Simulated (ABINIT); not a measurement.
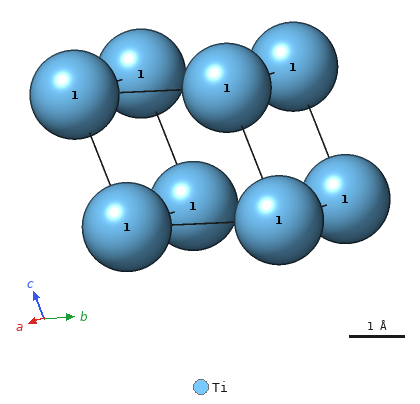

**Figure 1.** The structure (spheres-only view of the cell of the calculation, seen at an oblique angle; atoms are numbered from 1 in the order of the input).

**Density-of-states run of Ti (part 1 of 3)**

System: Ti (1 atom in the cell).
Method: Kohn-Sham DFT of a periodic cell, BLYP, DFT+U, JTH PAW PBE v2.0, spin-polarised (ABINIT 10.8.3).

The structure derives from an entry of the Crystallography Open Database.

Input file
```
# Datasets: ground state, then fixed potential
ndtset 2

# Pseudopotentials
pp_dirpath "./"
pseudos "Ti.GGA_PBE-JTH.xml"

# Structure
acell 3*1.0
rprim
    -3.1486314332     3.1109521840     3.1362404990
     3.0482416226    -3.1222225106     3.0471210150
     3.1459234557     3.1195145331    -3.1475108256
ntypat 1
znucl 22
natom 1
typat 1
xred
     0.0000000000     0.0000000000     0.0000000000
chkprim 0
chksymtnons 0
tolsym 1.0e-6

# Plane-wave basis
ecut 21.0
pawecutdg 42.0

# Exchange and correlation
ixc -106131

# Bands and occupations
occopt 6
tsmear 0.02 eV

# Spin
nsppol 2
spinat
     0.0000000000     0.0000000000     1.0000000000
nsym 1

# DFT+U
usepawu 1
lpawu 2
upawu 5.0 eV
jpawu 0.0 eV
dmatpuopt 2
usedmatpu 20
dmatpawu
    0.00000   0.00000   0.00000   0.00000   0.00000
    0.00000   0.00000   0.00000   0.00000   0.00000
    0.00000   0.00000   0.00000   0.00000   0.00000
    0.00000   0.00000   0.00000   0.00000   0.00000
    0.00000   0.00000   0.00000   0.00000   0.00000

    0.00000   0.00000   0.00000   0.00000   0.00000
    0.00000   0.00000   0.00000   0.00000   0.00000
    0.00000   0.00000   0.00000   0.00000   0.00000
    0.00000   0.00000   0.00000   0.00000   0.00000
    0.00000   0.00000   0.00000   0.00000   0.00000

# SCF cycle
nstep 100
nnsclo 2

# Output
iomode 3
prtwf 0
prteig 0
prtebands 0
enunit 1
prtden1 1

# Dataset 1
kptopt1 2
ngkpt1 7 7 7
nshiftk1 1
shiftk1 0.0 0.0 0.0
nband1 10
tolvrs1 1.0e-7

# Dataset 2: density of states
iscf2 -3
getden2 1
nband2 12
nbdbuf2 2
tolwfr2 1.0e-10
kptopt2 2
ngkpt2 10 10 10
nshiftk2 1
shiftk2 0.0 0.0 0.0
prtdos2 2
dosdeltae2 0.02 eV
```

Launched with:
```bash
abinit run.abi > log 2>&1
```

The program's output
```
.Version 10.8.3 of ABINIT
 DATASET    1 : space group P1 (#  1); Bravais aP (primitive triclinic)
================================================================================
 Values of the parameters that define the memory need for DATASET  1.
     intxc =       0    ionmov =       0      iscf =      17    lmnmax =      18
     lnmax =       6     mgfft =      24  mpssoang =       3    mqgrid =    3001
     natom =       1  nloc_mem =       2    nspden =       2   nspinor =       1
    nsppol =       2      nsym =       1    n1xccc =       1    ntypat =       1
    occopt =       6   xclevel =       2
       mpw =         567          nfft =       13824          nkpt =         172
 PAW method is used; the additional fine FFT grid is defined by:
   mgfftf=        32    nfftf =     32768
================================================================================
================================================================================

 DATASET    2 : space group P1 (#  1); Bravais aP (primitive triclinic)
================================================================================
 Values of the parameters that define the memory need for DATASET  2.
     intxc =       0    ionmov =       0      iscf =      -3    lmnmax =      18
     lnmax =       6     mgfft =      24  mpssoang =       3    mqgrid =    3001
     natom =       1  nloc_mem =       2    nspden =       2   nspinor =       1
    nsppol =       2      nsym =       1    n1xccc =       1    ntypat =       1
    occopt =       6   xclevel =       2
       mpw =         567          nfft =       13824          nkpt =         504
 PAW method is used; the additional fine FFT grid is defined by:
   mgfftf=        32    nfftf =     32768
================================================================================
================================================================================

--------------------------------------------------------------------------------
------------- Echo of variables that govern the present computation ------------
--------------------------------------------------------------------------------
 -outvars: echo values of preprocessed input variables --------
            acell      1.0000000000E+00  1.0000000000E+00  1.0000000000E+00 Bohr
              amu      4.78800000E+01
          chkprim           0
      chksymtnons           0
        dosdeltae1     0.00000000E+00 Hartree
        dosdeltae2     7.34986444E-04 Hartree
             ecut      2.10000000E+01 Hartree
           enunit           1
           getden1          0
           getden2          1
             iscf1         17
             iscf2         -3
                       outvar_i_n : Printing only first  50 k-points.
              ixc     -106131
           jdtset        1    2
                       outvar_i_n : Printing only first  50 k-points.
           kptopt           2
         kptrlatt1       7    0    0      0    7    0      0    0    7
         kptrlatt2      10    0    0      0   10    0      0    0   10
          kptrlen1     3.71414793E+01
          kptrlen2     5.30592562E+01
            lpawu           2
            natom           1
            nband1         10
            nband2         12
           nbdbuf1          0
           nbdbuf2          2
           ndtset           2
            ngfft          24      24      24
          ngfftdg          32      32      32
             nkpt1        172
             nkpt2        504
           nnsclo           2
           nspden           2
           nsppol           2
            nstep         100
             nsym           1
           ntypat           1
                       prtocc : prtvol=0, do not print more k-points.
                       1.000000  1.000000  1.000000  1.000000  1.000000  1.000000
                       0.000000  0.000000  0.000000  0.000000
                       1.000000  1.000000  1.000000  1.000000  1.000000  1.000000
                       0.000000  0.000000  0.000000  0.000000
                       1.000000  1.000000  1.000000  1.000000  1.000000  1.000000
                       0.000000  0.000000  0.000000  0.000000
                       1.000000  1.000000  1.000000  1.000000  1.000000  1.000000
                       0.000000  0.000000  0.000000  0.000000
                       1.000000  1.000000  1.000000  1.000000  1.000000  1.000000
                       0.000000  0.000000  0.000000  0.000000
                       1.000000  1.000000  1.000000  1.000000  1.000000  1.000000
                       0.000000  0.000000  0.000000  0.000000
                       1.000000  1.000000  1.000000  1.000000  1.000000  1.000000
                       0.000000  0.000000  0.000000  0.000000
                       1.000000  1.000000  1.000000  1.000000  1.000000  1.000000
                       0.000000  0.000000  0.000000  0.000000
                       1.000000  1.000000  1.000000  1.000000  1.000000  1.000000
                       0.000000  0.000000  0.000000  0.000000
                       1.000000  1.000000  1.000000  1.000000  1.000000  1.000000
                       0.000000  0.000000  0.000000  0.000000
                       1.000000  1.000000  1.000000  1.000000  1.000000  1.000000
                       0.000000  0.000000  0.000000  0.000000
                       1.000000  1.000000  1.000000  1.000000  1.000000  1.000000
                       0.000000  0.000000  0.000000  0.000000
                       1.000000  1.000000  1.000000  1.000000  1.000000  1.000000
                       0.000000  0.000000  0.000000  0.000000
                       1.000000  1.000000  1.000000  1.000000  1.000000  1.000000
                       0.000000  0.000000  0.000000  0.000000
                       1.000000  1.000000  1.000000  1.000000  1.000000  1.000000
                       0.000000  0.000000  0.000000  0.000000
                       1.000000  1.000000  1.000000  1.000000  1.000000  1.000000
                       0.000000  0.000000  0.000000  0.000000
                       1.000000  1.000000  1.000000  1.000000  1.000000  1.000000
                       0.000000  0.000000  0.000000  0.000000
                       1.000000  1.000000  1.000000  1.000000  1.000000  1.000000
                       0.000000  0.000000  0.000000  0.000000
                       1.000000  1.000000  1.000000  1.000000  1.000000  1.000000
                       0.000000  0.000000  0.000000  0.000000
                       1.000000  1.000000  1.000000  1.000000  1.000000  1.000000
                       0.000000  0.000000  0.000000  0.000000
                       1.000000  1.000000  1.000000  1.000000  1.000000  1.000000
                       0.000000  0.000000  0.000000  0.000000
                       1.000000  1.000000  1.000000  1.000000  1.000000  1.000000
                       0.000000  0.000000  0.000000  0.000000
                       1.000000  1.000000  1.000000  1.000000  1.000000  1.000000
                       0.000000  0.000000  0.000000  0.000000
                       1.000000  1.000000  1.000000  1.000000  1.000000  1.000000
                       0.000000  0.000000  0.000000  0.000000
                       1.000000  1.000000  1.000000  1.000000  1.000000  1.000000
                       0.000000  0.000000  0.000000  0.000000
                       1.000000  1.000000  1.000000  1.000000  1.000000  1.000000
                       0.000000  0.000000  0.000000  0.000000
                       1.000000  1.000000  1.000000  1.000000  1.000000  1.000000
                       0.000000  0.000000  0.000000  0.000000
                       1.000000  1.000000  1.000000  1.000000  1.000000  1.000000
                       0.000000  0.000000  0.000000  0.000000
                       1.000000  1.000000  1.000000  1.000000  1.000000  1.000000
                       0.000000  0.000000  0.000000  0.000000
                       1.000000  1.000000  1.000000  1.000000  1.000000  1.000000
                       0.000000  0.000000  0.000000  0.000000
                       1.000000  1.000000  1.000000  1.000000  1.000000  1.000000
                       0.000000  0.000000  0.000000  0.000000
                       1.000000  1.000000  1.000000  1.000000  1.000000  1.000000
                       0.000000  0.000000  0.000000  0.000000
                       1.000000  1.000000  1.000000  1.000000  1.000000  1.000000
                       0.000000  0.000000  0.000000  0.000000
                       1.000000  1.000000  1.000000  1.000000  1.000000  1.000000
                       0.000000  0.000000  0.000000  0.000000
                       1.000000  1.000000  1.000000  1.000000  1.000000  1.000000
                       0.000000  0.000000  0.000000  0.000000
                       1.000000  1.000000  1.000000  1.000000  1.000000  1.000000
                       0.000000  0.000000  0.000000  0.000000
                       1.000000  1.000000  1.000000  1.000000  1.000000  1.000000
                       0.000000  0.000000  0.000000  0.000000
                       1.000000  1.000000  1.000000  1.000000  1.000000  1.000000
                       0.000000  0.000000  0.000000  0.000000
                       1.000000  1.000000  1.000000  1.000000  1.000000  1.000000
                       0.000000  0.000000  0.000000  0.000000
                       1.000000  1.000000  1.000000  1.000000  1.000000  1.000000
                       0.000000  0.000000  0.000000  0.000000
                       1.000000  1.000000  1.000000  1.000000  1.000000  1.000000
                       0.000000  0.000000  0.000000  0.000000
                       1.000000  1.000000  1.000000  1.000000  1.000000  1.000000
                       0.000000  0.000000  0.000000  0.000000
                       1.000000  1.000000  1.000000  1.000000  1.000000  1.000000
                       0.000000  0.000000  0.000000  0.000000
                       1.000000  1.000000  1.000000  1.000000  1.000000  1.000000
                       0.000000  0.000000  0.000000  0.000000
                       1.000000  1.000000  1.000000  1.000000  1.000000  1.000000
                       0.000000  0.000000  0.000000  0.000000
                       1.000000  1.000000  1.000000  1.000000  1.000000  1.000000
                       0.000000  0.000000  0.000000  0.000000
                       1.000000  1.000000  1.000000  1.000000  1.000000  1.000000
                       0.000000  0.000000  0.000000  0.000000
                       1.000000  1.000000  1.000000  1.000000  1.000000  1.000000
                       0.000000  0.000000  0.000000  0.000000
                       1.000000  1.000000  1.000000  1.000000  1.000000  1.000000
                       0.000000  0.000000  0.000000  0.000000
                       1.000000  1.000000  1.000000  1.000000  1.000000  1.000000
                       0.000000  0.000000  0.000000  0.000000
                       prtocc : prtvol=0, do not print more k-points.
                       prtocc : prtvol=0, do not print more k-points.
                       1.000000  1.000000  1.000000  1.000000  1.000000  1.000000
                       0.000000  0.000000  0.000000  0.000000  0.000000  0.000000
                       1.000000  1.000000  1.000000  1.000000  1.000000  1.000000
                       0.000000  0.000000  0.000000  0.000000  0.000000  0.000000
                       1.000000  1.000000  1.000000  1.000000  1.000000  1.000000
                       0.000000  0.000000  0.000000  0.000000  0.000000  0.000000
                       1.000000  1.000000  1.000000  1.000000  1.000000  1.000000
                       0.000000  0.000000  0.000000  0.000000  0.000000  0.000000
                       1.000000  1.000000  1.000000  1.000000  1.000000  1.000000
                       0.000000  0.000000  0.000000  0.000000  0.000000  0.000000
                       1.000000  1.000000  1.000000  1.000000  1.000000  1.000000
                       0.000000  0.000000  0.000000  0.000000  0.000000  0.000000
                       1.000000  1.000000  1.000000  1.000000  1.000000  1.000000
                       0.000000  0.000000  0.000000  0.000000  0.000000  0.000000
                       1.000000  1.000000  1.000000  1.000000  1.000000  1.000000
                       0.000000  0.000000  0.000000  0.000000  0.000000  0.000000
                       1.000000  1.000000  1.000000  1.000000  1.000000  1.000000
                       0.000000  0.000000  0.000000  0.000000  0.000000  0.000000
                       1.000000  1.000000  1.000000  1.000000  1.000000  1.000000
                       0.000000  0.000000  0.000000  0.000000  0.000000  0.000000
                       1.000000  1.000000  1.000000  1.000000  1.000000  1.000000
                       0.000000  0.000000  0.000000  0.000000  0.000000  0.000000
                       1.000000  1.000000  1.000000  1.000000  1.000000  1.000000
                       0.000000  0.000000  0.000000  0.000000  0.000000  0.000000
                       1.000000  1.000000  1.000000  1.000000  1.000000  1.000000
```

Hardware: one thread of Intel Xeon 6975P-C (Granite Rapids).
